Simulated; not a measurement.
## Single-point calculation of Cu2Sb

- system: Cu2Sb (6 atoms in the cell)
- method: DFT PBEsol, scalar-relativistic, plane waves, PAW, no spin polarisation

The structure derives from an entry of the Crystallography Open Database. It belongs to a series of runs on one base structure; here: the database's cell and atoms. Figures and captions count atoms from 1; the log counts them from 0 in places.

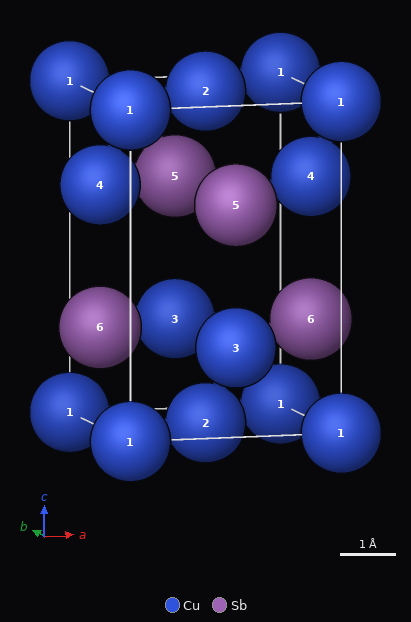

*The structure (spheres-only view of the cell of the calculation, seen slightly off an axis; atoms are numbered from 1 in the order of the input). An atom can appear more than once, as a periodic image.*

Input file
```yaml
crystal:
  lattice:
    - [4.0006, 0.0, 0.0]
    - [0.0, 4.0006, 0.0]
    - [0.0, 0.0, 6.1043]
  atoms:
    - { symbol: Cu, position: [0.0, 0.0, 0.0] }
    - { symbol: Cu, position: [0.5, 0.5, 0.0] }
    - { symbol: Cu, position: [0.5, 0.0, 0.27] }
    - { symbol: Cu, position: [0.0, 0.5, 0.73] }
    - { symbol: Sb, position: [0.5, 0.0, 0.7] }
    - { symbol: Sb, position: [0.0, 0.5, 0.3] }
basis:
  ecutwfc: 420
kpoints:
  mp_grid: { grid: [10, 10, 6] }
hamiltonian:
  xc: pbesol
scf:
  occupations: { method: gaussian, width: 0.1 }
output:
  forces: true
  stress: true
  eigenvalues: true
  populations: true
```

Run on 1 thread of Arm Neoverse V1, 24 GiB of memory available, shared host.

Command:
```bash
dft run input.yaml --threads 1 --pin off --max-ram 2560MiB --backend cpu --events-out ev --progress --plain --runs-dir out
```

What the program printed
```
Engine: dft, aarch64-unknown-linux-gnu
Pseudopotentials: kind: paw
Pseudopotential: Cu, paw, valence charge 19, recommended cutoff 420 eV (normal), Cu.paw
Pseudopotential: Sb, paw, valence charge 15, recommended cutoff 420 eV (normal), Sb.paw
Functional definition: PBEsol
  exchange = pbesol_x
  correlation = pbesol_c
Crystal: 6 atoms, lattice volume = 97.698 Å³
Basis set: ecut = 420 eV, 1901 PW (Γ), exchange–correlation on 54×54×90 points (8 copies of the dense FFT grid, shifted against one another)
Bands: 64, of which v1, the nominal top of the filled ones, is band 53 counted from 1 (52 counted from 0)
Symmetry: 16 space group operations
Space group: P4/nmm (ITA 129), of the structure as read, at distance tolerance 4.6e-5 Å
k-points: 84 of 600
Non-local potential: Cu, projectors of the file, l = 0: 3, l = 1: 2, l = 2: 3, l = 3: 1
Non-local potential: Sb, projectors of the file, l = 0: 2, l = 1: 2, l = 2: 2, l = 3: 2
PAW form: soft (Blöchl's): semilocal exchange-correlation on the pseudo side does not see the compensation charge
PAW frozen core: Cu, regenerated for the run's functional, and the local potential with it (the file was generated under x = pbe(κ = 0.804, μ = 0.2195149727645171), c = pbe(β = 0.06672455060314922))
PAW frozen core: Sb, regenerated for the run's functional, and the local potential with it (the file was generated under x = pbe(κ = 0.804, μ = 0.2195149727645171), c = pbe(β = 0.06672455060314922))
PAW one-centre angular grid: Cu, 590 points (default); XC on 64 Gauss nodes
PAW one-centre angular grid: Sb, 590 points (default); XC on 64 Gauss nodes
Initial density: superposition of atomic densities (neutral atoms: chi_scale 0, normalization atom), corrected by the library's trained network
Initial wavefunctions: pseudopotential atomic-orbital guess
Functional: x = pbesol(κ = 0.804, μ = 0.12345679012345678), c = pbesol(β = 0.046)
SCF iter   1: F=—  HF=-39171.209661 eV  |F-HF|=—  |Δ(HF+E_count)|=         —  Δρ=1.25e-2  dr2=8.45e-2  ethr=1.77e-3  ⟨swp⟩=5.5  Hψ=19510  notcnv=0  defer=94
preconditioner: auto → Kerker (q_TF=auto, 2.766 Å⁻¹)  [metal: Δε(μ)=0.015 eV  Ē_g=15.603 eV  σ=0.100 eV  W_gap=0.09  n_scr=36 (ndim 8)  ℏωp=32.3 eV  f_vac=0.008  D(μ)=1.72/eV (n_scr^D=6)]
SCF iter   2: F=—  HF=-39171.191789 eV  |F-HF|=—  |Δ(HF+E_count)|=   1.79e-2  Δρ=1.40e-3  dr2=1.46e-3  ethr=7.97e-5  ⟨swp⟩=2.0  Hψ=8679  notcnv=0  defer=296
SCF iter   3: F=—  HF=-39171.190876 eV  |F-HF|=—  |Δ(HF+E_count)|=   9.13e-4  Δρ=1.44e-3  dr2=1.59e-3  ethr=1.38e-6  ⟨swp⟩=2.6  Hψ=8775  notcnv=0  defer=296
SCF iter   4: F=—  HF=-39171.190440 eV  |F-HF|=—  |Δ(HF+E_count)|=   4.35e-4  Δρ=2.53e-4  dr2=8.98e-5  ethr=1.38e-6  ⟨swp⟩=2.8  Hψ=8398  notcnv=0  defer=296
SCF iter   5: F=—  HF=-39171.190463 eV  |F-HF|=—  |Δ(HF+E_count)|=   2.26e-5  Δρ=1.38e-4  dr2=2.04e-5  ethr=8.48e-8  ⟨swp⟩=2.0  Hψ=7059  notcnv=0  defer=296
SCF iter   6: F=—  HF=-39171.190462 eV  |F-HF|=—  |Δ(HF+E_count)|=   3.82e-7  Δρ=1.35e-4  dr2=1.32e-5  ethr=1.92e-8  ⟨swp⟩=2.0  Hψ=8639  notcnv=0  defer=296
SCF iter   7: F=—  HF=-39171.190460 eV  |F-HF|=—  |Δ(HF+E_count)|=   2.53e-6  Δρ=2.67e-5  dr2=1.32e-6  ethr=1.24e-8  ⟨swp⟩=2.0  Hψ=6881  notcnv=0  defer=296
SCF iter   8: F=—  HF=-39171.190460 eV  |F-HF|=—  |Δ(HF+E_count)|=   9.87e-8  Δρ=1.04e-5  dr2=2.86e-7  ethr=1.24e-9  ⟨swp⟩=2.1  Hψ=7464  notcnv=0  defer=296
SCF iter   9: F=-39171.190460 eV  HF=-39171.190460 eV  |F-HF|=1.74e-8  |Δ(HF+E_count)|=   3.96e-8  Δρ=2.82e-6  dr2=1.82e-8  ethr=9.43e-11  ⟨swp⟩=9.0  Hψ=22893  notcnv=0
SCF 1 converged in 9 iterations: F = -39171.190460 eV  dr2 = 1.82e-8
  greatest PAW one-centre occupation: 1.000 electrons in one spin orbital (limit 2), on the Cu atom at site 3 (counted from 0), in its partial waves of l = 0
```

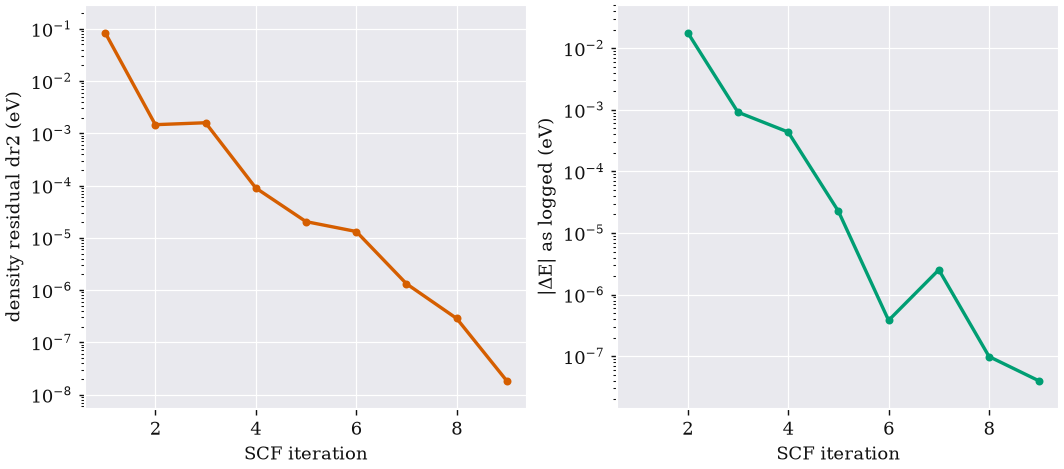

*Convergence of the self-consistent field: density residual dr2 and size of the energy change against the SCF iteration.*

The residual falls almost steadily, with no more than small rises.

```
SCF converged after 9 iterations
Free energy (F): -39171.190460 eV
Harris-Foulkes:  -39171.190460 eV  (|F-HF|=1.74e-8)
Internal energy: -39171.181967 eV  (E = F + TS)
E sigma→0 (E₀):  -39171.186213 eV
Entropy (-TS):   -0.008493 eV (-1.416 meV/atom)
Fermi energy:    14.656816 eV
--- Per-component energies (eV) ---
  E_band       = -1820.620065
  E_kinetic    = 1617.656762
  E_local      = -22158.204951  (includes V_loc(G=0)·N_el)
  E_nonlocal   = 2309.933311
  E_hartree    = 9938.377414
  E_xc         = -630.640014
  E_vxc        = -654.355434  (∫ρ·V_xc dr)
  E_paw        = -15519.130009  (= ΣΔE_a)
  E_vpaw       = -2812.414382  (= ΣTr[D̂ρ^β])
  E_aug_tail   = 0.001035  (compensation charges beyond the density's cutoff)
  E_ewald      = -14730.664037
  E_core_change = 1.488523  (= ΣΔE_core)
  E_smearing   = -0.008493  (= −TS)
  E_closure    = -0.000000  (closes the sum)
  Σ components = -39171.190460   (vs F -39171.190460, Δ=0.00e0)
--- Forces (eV/Å), atoms counted from 1 ---
  atom   1  Cu     0.00000000     0.00000000     0.00000000
  atom   2  Cu     0.00000000     0.00000000     0.00000000
  atom   3  Cu     0.00000000     0.00000000    -0.20404118
  atom   4  Cu     0.00000000     0.00000000     0.20404118
  atom   5  Sb     0.00000000     0.00000000     0.06339789
  atom   6  Sb     0.00000000     0.00000000    -0.06339789
  max |Σ_I F_I| component: 1.39e-17 eV/Å
--- Stress (GPa, compression-positive) ---
       -3.406691       0.000000       0.000000
        0.000000      -3.406691       0.000000
        0.000000       0.000000      -3.420162
  P = ⅓ Tr σ = -3.4112 GPa (-34.112 kbar)
--- Band table (eV; the first three rows and the last of 84) ---
  k-point 0: bands = ["-98.1298", "-98.1278", "-97.8228", "-97.8228", "-55.7107", "-55.7072", "-55.6400", "-55.6400", "-55.6243", "-55.6243", "-55.3598", "-55.3598", "-55.3595", "-55.3595", "-55.3540", "-55.3530", "-14.4473", "-14.4412", "-14.4396", "-14.4313", "-14.4221", "-14.4221", "-14.4206", "-14.4114", "-14.4061", "-14.4061", "2.3545", "4.7288", "8.0010", "10.0267", "10.2671", "10.2671", "10.4858", "10.5543", "10.6975", "11.0763", "11.0763", "11.2997", "11.6277", "11.7044", "11.7044", "11.7240", "11.8160", "11.9695", "12.0172", "12.0172", "12.1364", "12.1452", "12.2537", "12.2626", "12.2626", "13.6113", "15.9800", "15.9800", "16.2659", "17.3580", "17.6738", "19.3840", "19.3840", "19.8522", "20.4790", "21.2959", "22.2042", "22.2042"]
  k-point 1: bands = ["-98.1298", "-98.1277", "-97.8228", "-97.8228", "-55.7107", "-55.7071", "-55.6400", "-55.6400", "-55.6243", "-55.6243", "-55.3598", "-55.3598", "-55.3595", "-55.3595", "-55.3539", "-55.3530", "-14.4471", "-14.4411", "-14.4398", "-14.4315", "-14.4219", "-14.4219", "-14.4206", "-14.4113", "-14.4063", "-14.4063", "2.4563", "4.4509", "8.2488", "9.9873", "10.2638", "10.2638", "10.4878", "10.5773", "10.8007", "11.1004", "11.1004", "11.2716", "11.6119", "11.6483", "11.6483", "11.6919", "11.7931", "11.7931", "11.8297", "11.9652", "12.1526", "12.1910", "12.2537", "12.6455", "12.6455", "13.5483", "15.6529", "15.6529", "16.1225", "17.7255", "17.8452", "19.2632", "19.4131", "19.7383", "19.7383", "21.9536", "22.4272", "22.4272"]
  k-point 2: bands = ["-98.1298", "-98.1277", "-97.8228", "-97.8228", "-55.7107", "-55.7071", "-55.6400", "-55.6400", "-55.6243", "-55.6243", "-55.3598", "-55.3598", "-55.3594", "-55.3594", "-55.3539", "-55.3531", "-14.4466", "-14.4408", "-14.4403", "-14.4317", "-14.4215", "-14.4215", "-14.4205", "-14.4111", "-14.4067", "-14.4067", "2.7529", "3.8657", "8.7549", "9.7303", "10.2575", "10.2575", "10.4919", "10.6299", "11.1068", "11.1527", "11.1527", "11.2089", "11.5090", "11.5090", "11.5851", "11.5970", "11.6605", "11.6605", "11.8525", "11.9581", "12.1658", "12.2537", "12.4815", "13.2251", "13.2251", "13.3731", "14.9735", "14.9735", "16.0532", "17.4551", "17.8753", "18.8243", "18.9817", "20.4615", "20.4615", "22.8831", "22.8831", "23.1263"]
  k-point 83: bands = ["-98.1288", "-98.1288", "-97.8228", "-97.8228", "-55.7095", "-55.7095", "-55.6417", "-55.6417", "-55.6226", "-55.6226", "-55.3604", "-55.3604", "-55.3595", "-55.3595", "-55.3527", "-55.3527", "-14.4436", "-14.4436", "-14.4256", "-14.4256", "-14.4254", "-14.4254", "-14.4084", "-14.4084", "-14.4084", "-14.4084", "5.0798", "5.0798", "8.8705", "8.8705", "9.7133", "9.7133", "9.9249", "9.9249", "10.6894", "10.6894", "10.9449", "10.9449", "11.1925", "11.1925", "11.2504", "11.2504", "11.9100", "11.9100", "11.9309", "11.9309", "12.0629", "12.0629", "12.1159", "12.1159", "12.1708", "12.1708", "12.7529", "12.7529", "17.8390", "17.8390", "18.6554", "18.6554", "19.4109", "19.4109", "20.1905", "20.1905", "26.4408", "26.4408"]
--- Löwdin populations: 6 sites ---
  site symbol       q [e]
     0     Cu     18.5418
     1     Cu     18.5418
     2     Cu     18.5826
     3     Cu     18.5826
     4     Sb     15.5187
     5     Sb     15.5187
  spilling = 0.006736 (of n_electrons = 106.000000)
```

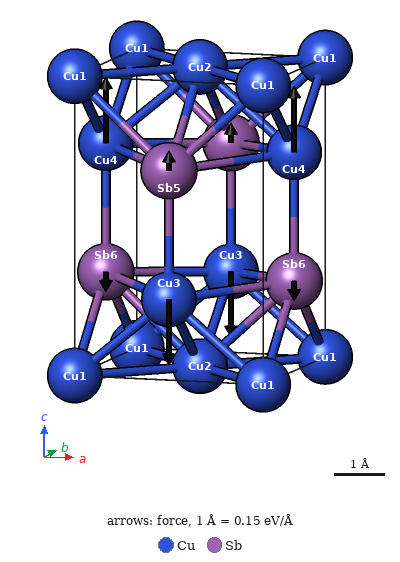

*Forces on the atoms as black arrows (ball-and-stick view of the cell of the calculation, seen slightly off an axis; atoms are numbered from 1 in the order of the input).*

The largest act on Cu3, Cu4 (0.20 eV/Å); Sb5, Sb6 (0.06 eV/Å). The geometry is not a stationary point of this energy.

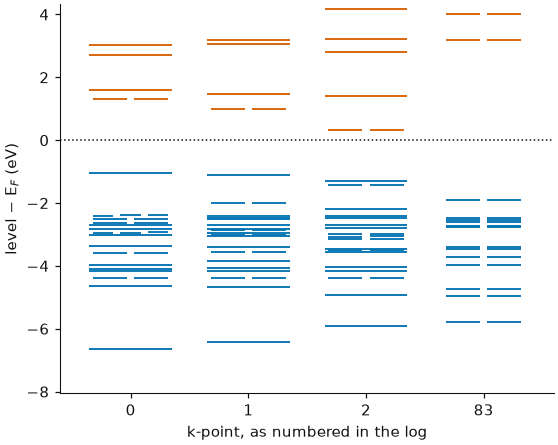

*Kohn–Sham levels near the Fermi level (dotted) at the few k-points that the log prints; levels within 0.02 eV of each other stand side by side.*

The system is metallic on the full mesh.

Summary

```json
{"quantity": "outcome", "value": "converged"}
{"quantity": "space group (tolerance 0.01 Å)", "value": "P4/nmm (129)"}
{"quantity": "electrons treated", "value": "106"}
{"quantity": "free energy", "value": "−39171.1905 eV"}
{"quantity": "Fermi energy", "value": "14.657 eV"}
{"quantity": "gap on the k-point mesh", "value": "none (metallic)"}
{"quantity": "pressure", "value": "−3.41 GPa"}
{"quantity": "largest force (length of the vector)", "value": "0.204 eV/Å"}
{"quantity": "wall time", "value": "46 s"}
{"quantity": "peak memory", "value": "0.6 GiB"}
```
